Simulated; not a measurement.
## Charge state 0 of Si_Ga in GaP (F-43m)

One charge state (0) of a substitutional impurity in GaP (F-43m), run in a cell of 54 host atoms with 1 Ga taken out and 1 Si put in.

Main program and level: unnamed code; plane-wave PAW DFT, r2SCAN and HSE06; relaxation and single points of a defect supercell.

**1. Set-up**

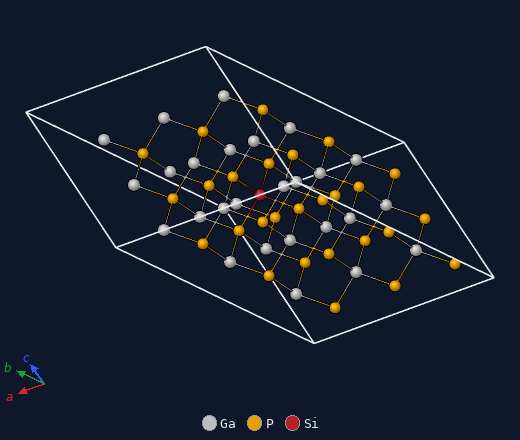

The cell as given, from a free direction (gallium light grey, phosphorus orange, silicon red).

The cell holds 54 atoms: 26 Ga, 27 P and 1 Si. Cell: a = 11.565 Å, b = 11.565 Å, c = 11.565 Å, α = 60.0°, β = 60.0°, γ = 60.0°. It derives from GaP (space group F-43m). Nearest the centre at fractional (0.667, 0.333, 0.667): Si47 at 0.00 Å, P24 at 2.36 Å, P40 at 2.36 Å, P28 at 2.36 Å, P22 at 2.36 Å, Ga41 at 3.85 Å, Ga11 at 3.85 Å, Ga5 at 3.85 Å.

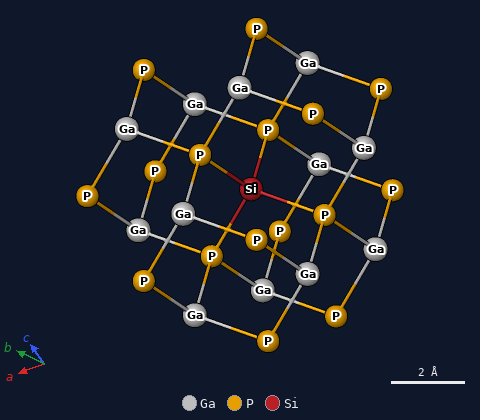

The atoms within 5 Å of the centre.

As a file:

```xyz
54
Lattice="0.0000 8.1774 8.1774 8.1774 0.0000 8.1774 8.1774 8.1774 0.0000" Properties=species:S:1:pos:R:3 pbc="T T T"
Ga    0.0000    0.0000    0.0000
P     4.0887    4.0887    4.0887
Ga    2.7258    2.7258    0.0000
P     6.8145    6.8145    4.0887
Ga    5.4517    5.4517    0.0000
P     9.5404    9.5404    4.0887
Ga    2.7258    0.0000    2.7258
P     6.8145    4.0887    6.8145
Ga    5.4516    2.7258    2.7258
P     9.5403    6.8145    6.8145
Ga    8.1774    5.4517    2.7258
P    12.2662    9.5404    6.8145
Ga    5.4517    0.0000    5.4517
P     9.5404    4.0887    9.5404
Ga    8.1774    2.7258    5.4517
P    12.2662    6.8145    9.5404
Ga   10.9033    5.4517    5.4517
P    14.9920    9.5404    9.5404
Ga    0.0000    2.7258    2.7258
P     4.0887    6.8145    6.8145
Ga    2.7258    5.4516    2.7258
P     6.8145    9.5403    6.8145
Ga    5.4517    8.1774    2.7258
P     9.5404   12.2662    6.8145
Ga    2.7258    2.7258    5.4516
P     6.8145    6.8145    9.5403
Ga    5.4516    5.4516    5.4516
P     9.5403    9.5403    9.5403
Ga    8.1774    8.1774    5.4516
P    12.2662   12.2662    9.5403
Ga    5.4517    2.7258    8.1774
P     9.5404    6.8145   12.2662
Ga    8.1774    5.4516    8.1774
P    12.2662    9.5403   12.2662
Ga   10.9033    8.1774    8.1774
P    14.9920   12.2662   12.2662
Ga    0.0000    5.4517    5.4517
P     4.0887    9.5404    9.5404
Ga    2.7258    8.1774    5.4517
P     6.8145   12.2662    9.5404
Ga    5.4517   10.9033    5.4517
P     9.5404   14.9920    9.5404
Ga    2.7258    5.4517    8.1774
P     6.8145    9.5404   12.2662
Ga    5.4516    8.1774    8.1774
P     9.5403   12.2662   12.2662
Si    8.1774   10.9033    8.1774
P    12.2662   14.9920   12.2662
Ga    5.4517    5.4517   10.9033
P     9.5404    9.5404   14.9920
Ga    8.1774    8.1774   10.9033
P    12.2662   12.2662   14.9920
Ga   10.9033   10.9033   10.9033
P    14.9920   14.9920   14.9920
```

The host's dielectric constants go in as inputs: 10.68 for the electrons alone, 12.72 with the ions, computed on the host (DFPT, PBEsol).

The cell's shortest repeat is 11.6 Å.

The run is spin-polarised, with the moment locked to 1 μB.

**2. Relaxation, r2SCAN**

Each atom starts 0.05 Å or so off its site in a random direction: a symmetric start keeps its symmetry, and would miss off-centre moves and Jahn–Teller distortions. Forces are taken on a 2×2×2 shifted mesh. The electron count is odd, so at least one spin is unpaired; this run locks the moment at 1 μB.

q0_M1.relax/input.yaml

```yaml
crystal:
  lattice:
    - [0.0, 2.7258125, 2.7258125]
    - [2.7258125, 0.0, 2.7258125]
    - [2.7258125, 2.7258125, 0.0]
  atoms:
    - { symbol: Ga, position: [0.0, 0.0, 0.0] }
    - { symbol: P, position: [0.75, 0.75, 0.75] }
  supercell: [3, 3, 3]
  defects: [{ substitution: { at: 46, symbol: Si } }]
basis:
  ecutwfc: 500
  xc_grid: 2
hamiltonian:
  xc: r2scan
  pseudopotentials: { kind: paw, paw: { folder: soft_1 } }
kpoints:
  mp_grid: { grid: [2, 2, 2], shift: [0.5, 0.5, 0.5] }
magnetization:
  spin_polarized: true
  initial_magnetization: 1
  spin_locking: { lock_magnetization: hard }
scf:
  occupations: { method: fixed }
  max_iter: 80
output:
  forces: true
  charged_corrections:
    epsilon: 10.68
    static_epsilon: 12.72
    defect_position: [0.666667, 0.333333, 0.666667]
relax:
  f_tol: 0.02
  max_steps: 60
  random_displacement: { amplitude: 0.05, seed: 1366 }
checkpoint:
  write: "../q0_M1.relax.run"
  compress: false
  write_wavefunctions: true
  write_every: 100000
```

Command:

```console
$ dft run input.yaml --threads 32 --pin off --max-ram 84787MiB --backend cuda --events-out ev --progress --plain --runs-dir out --max-vram 78GiB
```

Numbers of over 12 decimals in the logs are rounded to 6 here.

Log:

```text
[... repeated set-up lines and file paths are left out, and long positions are rounded to six places ...]
Warning: This run holds its total moment fixed (magnetization.spin_locking.lock_magnetization: hard) and mixes its density by anderson or broyden (scf.mixing.algorithm, typed or taken by auto). [...]
Engine: dft, aarch64-unknown-linux-gnu
Pseudopotentials: kind: paw
Pseudopotential: Ga, paw, valence charge 13, recommended cutoff 500 eV (meta_gga), soft_1/Ga.paw
Pseudopotential: P, paw, valence charge 5, recommended cutoff 500 eV (meta_gga), soft_1/P.paw
Pseudopotential: Si, paw, valence charge 4, recommended cutoff 500 eV (meta_gga), soft_1/Si.paw
Functional definition: r2SCAN
  parameter k0 = 0.174
  parameter k1 = 0.065
  parameter a1 = 4.9479
  exchange = r2scan_x(k0 = k0, k1 = k1, a1 = a1)
  correlation = r2scan_c
[...]
Crystal: 54 atoms, lattice volume = 1093.658 Å³
Basis set: ecut = 500 eV, 27725 PW (Γ), exchange–correlation on 180×180×180 points (8 copies of the dense FFT grid, shifted against one another)
Bands: 293, of which v1, the nominal top of the filled ones, is band 239 counted from 1 (238 counted from 0)
Symmetry: 1 space group operations
k-points: 4 of 8 (time reversal used)
Non-local potential: Ga, projectors of the file, l = 0: 2, l = 1: 2, l = 2: 3, l = 3: 1
Non-local potential: P, projectors of the file, l = 0: 2, l = 1: 2, l = 2: 1
Non-local potential: Si, projectors of the file, l = 0: 2, l = 1: 2, l = 2: 1
PAW form: soft (Blöchl's): semilocal exchange-correlation on the pseudo side does not see the compensation charge
PAW frozen core: Ga, regenerated for the run's functional (the file was generated under x = pbe(κ = 0.804, μ = 0.219515), c = pbe(β = 0.066725))
PAW frozen core: P, regenerated for the run's functional (the file was generated under x = pbe(κ = 0.804, μ = 0.219515), c = pbe(β = 0.066725))
PAW frozen core: Si, regenerated for the run's functional (the file was generated under x = pbe(κ = 0.804, μ = 0.219515), c = pbe(β = 0.066725))
PAW one-centre angular grid: Ga, 590 points (default); XC on 160 Gauss nodes
PAW one-centre angular grid: P, 302 points (default); XC on 160 Gauss nodes
PAW one-centre angular grid: Si, 302 points (default); XC on 160 Gauss nodes
Initial density: superposition of atomic densities (chi_scale 0.1, normalization cell)
Starting moments: Σ|m| = 1 μB on 54 of 54 sites
Initial wavefunctions: pseudopotential atomic-orbital guess
[...]
Functional: x = r2scan, c = r2scan; τ floored in thin density (d = 2e-4 eV/Å³)
SCF iter   1: F=—  HF=-119710.086660 eV  |Δ(HF+E_count)|=         —  Δρ=2.50e-2 (↑2.38e-2 ↓2.50e-2)  dr2=2.25e1  dr2_τ=1.31e-1  dr2_m=2.06e-2  M=1.000 μB ∫|m|=1.004 μB  Hψ=7674
preconditioner: auto → Resta (q_TF=auto, 2.376 Å⁻¹)  ε∞=4.0  [insulator: Δε(μ)=0.075 eV  Ē_g=14.112 eV  n_scr=258 (ndim 8)  ℏωp=24.5 eV  f_vac=0.000  ε∞_Penn≈4.0]
spin=Collinear: Resta preconditioning applied to the charge; magnetization (m = ρ↑ − ρ↓) channel mixes plain (no charge-response kernel on spin).
SCF iter   2: F=—  HF=-119709.016735 eV  |Δ(HF+E_count)|=    1.07e0  Δρ=1.85e-2 (↑1.85e-2 ↓1.83e-2)  dr2=1.13e1  dr2_τ=1.48e-2  dr2_m=1.05e-3  M=1.000 μB ∫|m|=1.041 μB  Hψ=2585  κ⁻¹=1.0e0(r=1)
[...]
SCF iter  10: F=-119709.393730 eV  HF=-119709.393719 eV  |Δ(HF+E_count)|=   1.45e-5  Δρ=1.92e-5 (↑1.92e-5 ↓1.80e-5)  dr2=9.10e-6  dr2_τ=9.79e-8  dr2_m=3.65e-8  M=1.000 μB ∫|m|=1.062 μB  Hψ=8774
SCF 1 converged in 10 iterations: F = -119709.393730 eV  dr2 = 9.10e-6
  greatest PAW one-centre occupation: 0.993 electrons in one spin orbital (limit 2), on the Ga atom at site 4 (counted from 0), in its partial waves of l = 2
relax step   1: F+E_penalty+E_count = -119709.39372955 eV  Δ(F+E_penalty+E_count) = +0.000e0 eV  max|allowed force component| = 1.069e0 eV/Å  Δτ_max = 0.0000 Å  (10 SCF iters, dr2 threshold 1.00e-5 eV, accepted)
[... the SCF cycles and remarks between the steps are left out from here to the last step ...]
relax step   2: F+E_penalty+E_count = -119710.14894606 eV  Δ(F+E_penalty+E_count) = -7.552e-1 eV  max|allowed force component| = 4.588e-1 eV/Å  Δτ_max = 0.0866 Å  (7 SCF iters, dr2 threshold 7.14e-5 eV, accepted)
relax step   3: F+E_penalty+E_count = -119710.24332800 eV  Δ(F+E_penalty+E_count) = -9.438e-2 eV  max|allowed force component| = 7.553e-2 eV/Å  Δτ_max = 0.0352 Å  (7 SCF iters, dr2 threshold 1.32e-5 eV, accepted)
relax step   4: F+E_penalty+E_count = -119710.24479381 eV  Δ(F+E_penalty+E_count) = -1.466e-3 eV  max|allowed force component| = 1.437e-1 eV/Å  Δτ_max = 0.0297 Å  (9 SCF iters, accepted)
relax step   5: F+E_penalty+E_count = -119710.24816744 eV  Δ(F+E_penalty+E_count) = -3.374e-3 eV  max|allowed force component| = 1.205e-2 eV/Å  Δτ_max = 0.0199 Å  (7 SCF iters, dr2 threshold 1.29e-6 eV, accepted)
[...]
SCF 6 converged in 3 iterations: F = -119710.248168 eV  dr2 = 3.55e-8
relax step   6: F+E_penalty+E_count = -119710.24816753 eV  Δ(F+E_penalty+E_count) = -9.275e-8 eV  max|allowed force component| = 1.209e-2 eV/Å  Δτ_max = 0.0000 Å  (3 SCF iters, accepted)
[...]
NSCF: frozen V_eff on 4 k-points
the band table was solved once a step of the walk had ended and its energy, with any forces and stress, was formed, with the checks that follow a solve (11784 applications of the Hamiltonian). They found nothing against the state; [...]
[...]
iter 1 solved again at ethr=7.54e-12 eV; its pass at ethr=3.10e-3 eV (dr2=3.60e-8 eV) is discarded
SCF iter   1: F=—  HF=-119710.248168 eV  |Δ(HF+E_count)|=         —  Δρ=8.73e-7 (↑8.73e-7 ↓8.43e-7)  dr2=3.56e-8  dr2_τ=1.09e-10  dr2_m=2.84e-10  M=1.000 μB ∫|m|=1.067 μB  Hψ=8628
[...]
SCF iter   2: F=-119710.248168 eV  HF=-119710.248168 eV  |Δ(HF+E_count)|=   1.31e-8  Δρ=6.68e-7 (↑6.68e-7 ↓6.68e-7)  dr2=2.25e-8  dr2_τ=6.45e-11  dr2_m=1.58e-11  M=1.000 μB ∫|m|=1.067 μB  Hψ=4288
SCF 7 converged in 2 iterations: F = -119710.248168 eV  dr2 = 2.25e-8
[...]
NSCF: frozen V_eff on 4 k-points
the band table was solved once a step of the walk had ended and its energy, with any forces and stress, was formed, with the checks that follow a solve (8486 applications of the Hamiltonian). They found nothing against the state; [...]
SCF converged after 2 iterations
Stability not checked: this state was not tested for a lower state beside it, because the mixer in use, unlike msr1, does not test its closes by its own steps (another_mixer; see scf.mixing.algorithm and scf.lower_state_search)
Magnetization: 1.0000 μB (239.0000 up, 238.0000 down)
Absolute magnetization: 1.0602 μB (∫|ρ↑−ρ↓|, with the PAW one-centre terms)
Spin contamination: 0.0016 ħ² per cell (⟨S²⟩ above its minimum at these occupations)
Per-site moments (μB) at R_I (Å): [(0.00209362, 0.972774), (0.00943875, 0.972636), (0.00202455, 0.972227), [... 6 left out ...]
Free energy (F): -119710.248168 eV
Harris-Foulkes:  -119710.248168 eV  (|F-HF|=1.97e-8)
Internal energy: -119710.248168 eV  (E = F + TS)
E sigma→0 (E₀):  -119710.248168 eV
Fermi energy:    8.700798 (↑ 8.700798, ↓ 6.679349) eV
--- Per-component energies (eV) ---
  E_band       = -1769.080829
  E_kinetic    = 4788.884213
  E_local      = -44316.918278  (includes V_loc(G=0)·N_el)
  E_nonlocal   = -1483.189982
  E_hartree    = 26801.704897
  E_xc         = -3388.266659
  E_vxc        = -3315.874066  (∫ρ·V_xc dr)
  E_paw        = -67983.774823  (= ΣΔE_a)
  E_vpaw       = -11203.673521  (= ΣTr[D̂ρ^β])
  E_aug_tail   = 0.000804  (compensation charges beyond the density's cutoff)
  E_vtau       = 158.280885  (kinetic-family band-sum trace: ∫τ·v_τ [+ j·A + Jᵃ·Aᵃ] dr)
  E_ewald      = -34109.179468
  E_core_change = -19.508872  (= ΣΔE_core)
  E_smearing   = -0.000000  (= −TS)
  E_closure    = -0.000000  (closes the sum)
  Σ components = -119710.248168   (vs F -119710.248168, Δ=0.00e0)
--- Forces (eV/Å), atoms counted from 1 ---
  atom   1  Ga    -0.00034567    -0.00196357    -0.00109770
  atom   2  P     -0.00046278    -0.00848943     0.00119164
  [... 2 atoms left out ...]
  atom   5  Ga     0.00060462    -0.00076725     0.00080254
  [... 1 atom left out ...]
  [... 48 more lines of this table ...]
  max |Σ_I F_I| component: 9.51e-4 eV/Å
--- Band table (eV; the first three rows and the last of 8) ---
  k-point 0 ↑: bands = ["-8.2624", "-8.2597", "-8.2596", "-8.2526", "-8.2524", "-8.2520", "-8.2501", "-8.2444", "-8.2443", "-8.2418", [... rest cut ...]
  k-point 1 ↑: bands = ["-8.2649", "-8.2622", "-8.2611", "-8.2558", "-8.2531", "-8.2477", "-8.2475", "-8.2451", "-8.2444", "-8.2397", [... rest cut ...]
--- Relaxed structure (6 steps of the walk, 6 accepted, 0 SCFs on fresh bases) ---
  F+E_penalty+E_count = -119710.24816753 eV   max|allowed force component| = 1.209e-2 eV/Å
  atoms:
    - { symbol: Ga, position: [0.000194, -0.001514, 0.000571] }
    - { symbol: P, position: [0.250196, 0.248963, 0.250563] }
    [... 2 atoms left out ...]
    - { symbol: Ga, position: [-0.000114, -0.002078, 0.667748] }
    [... 1 atom left out ...]
  [... 48 more lines of this table ...]
```

The job ended after 24 s (1 × NVIDIA GB200 with 32 threads of Arm Neoverse V2, shared host; peak memory 5 GiB).

The steps of the relaxation:

| step | energy less that of the first step (eV) | largest force component (eV/Å) |
| --- | --- | --- |
| 1 | 0.0000 | 1.0691 |
| 2 | -0.7552 | 0.4588 |
| 3 | -0.8496 | 0.0755 |
| 4 | -0.8511 | 0.1437 |
| 5 | -0.8544 | 0.0120 |
| 6 | -0.8544 | 0.0121 |

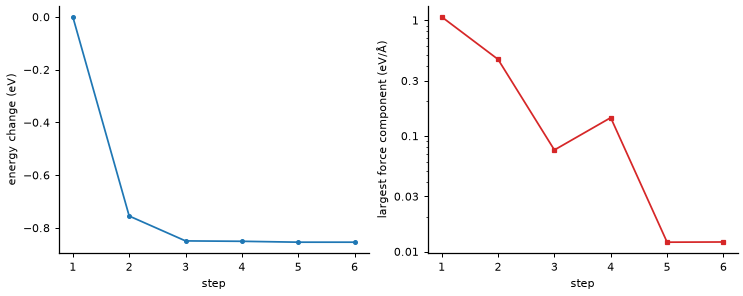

Energy and largest force along the relaxation.

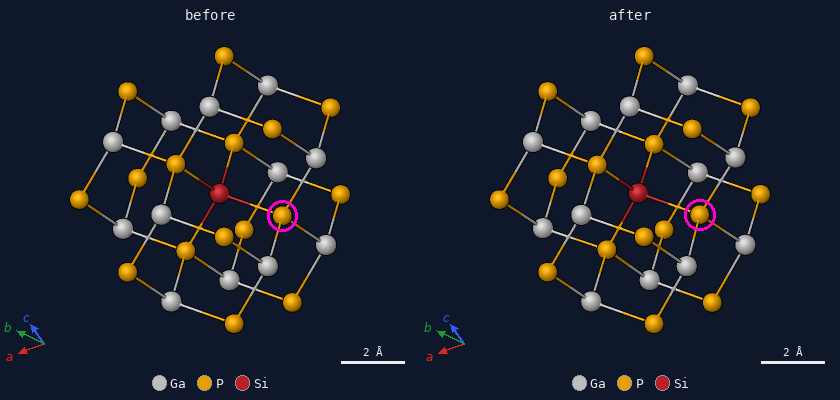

Before and after: the atoms that start within 5 Å of the centre. P22, which moves most, is ringed if it is among them.

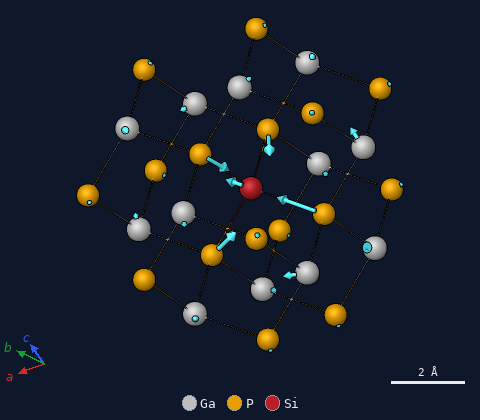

Displacements in the relaxation from the typed sites near the centre, exaggerated, the mean shift taken out; the longest in the cell stands for 0.09 Å.

The atoms that moved most (Å, from the sites as typed, ahead of the random displacement, the mean shift of all atoms taken out):

| atom | dx | dy | dz | length |
| --- | --- | --- | --- | --- |
| P22 | 0.053 | 0.052 | 0.053 | 0.092 |
| P28 | -0.039 | 0.021 | -0.040 | 0.060 |
| P40 | 0.021 | -0.039 | -0.040 | 0.060 |
| P24 | -0.039 | -0.039 | 0.021 | 0.059 |
| Si47 | 0.024 | 0.024 | 0.024 | 0.042 |
| Ga45 | 0.006 | 0.006 | 0.029 | 0.030 |
| Ga29 | 0.029 | 0.005 | 0.006 | 0.030 |
| Ga41 | 0.006 | 0.028 | 0.006 | 0.030 |

The largest force component ends at 0.0121 eV/Å, within the tolerance of 0.02 eV/Å. The energy fell by 0.85 eV, counted from the randomly displaced start.

Neighbours of Si47 at the end:

| atom | distance (Å) |
| --- | --- |
| P28 | 2.289 |
| P40 | 2.290 |
| P24 | 2.290 |
| P22 | 2.311 |
| Ga11 | 3.818 |
| Ga43 | 3.819 |
| Ga53 | 3.820 |
| Ga37 | 3.860 |
| Ga9 | 3.861 |
| Ga51 | 3.861 |
| Ga25 | 3.862 |
| Ga5 | 3.862 |
| Ga35 | 3.862 |
| Ga45 | 3.881 |
| Ga41 | 3.881 |
| Ga29 | 3.881 |

(Part 1 of 2 ends here.)

[Logs are printed without paths, hosts, clocks, repeated set-up lines and the standing remarks that a program may print on its own settings, such as how far it seeks lower states.]

[Hosts, paths, dates, database ids (printed as entryN), source tags and the programs' standing remarks are cut or masked in the printed files.]

[A defect's name tells the site on which it was built; relaxed atoms can leave that site.]

[For some hosts the program warned that the k-mesh of the response run may be too coarse for force constants and the static dielectric constant; such warnings are not shown here.]
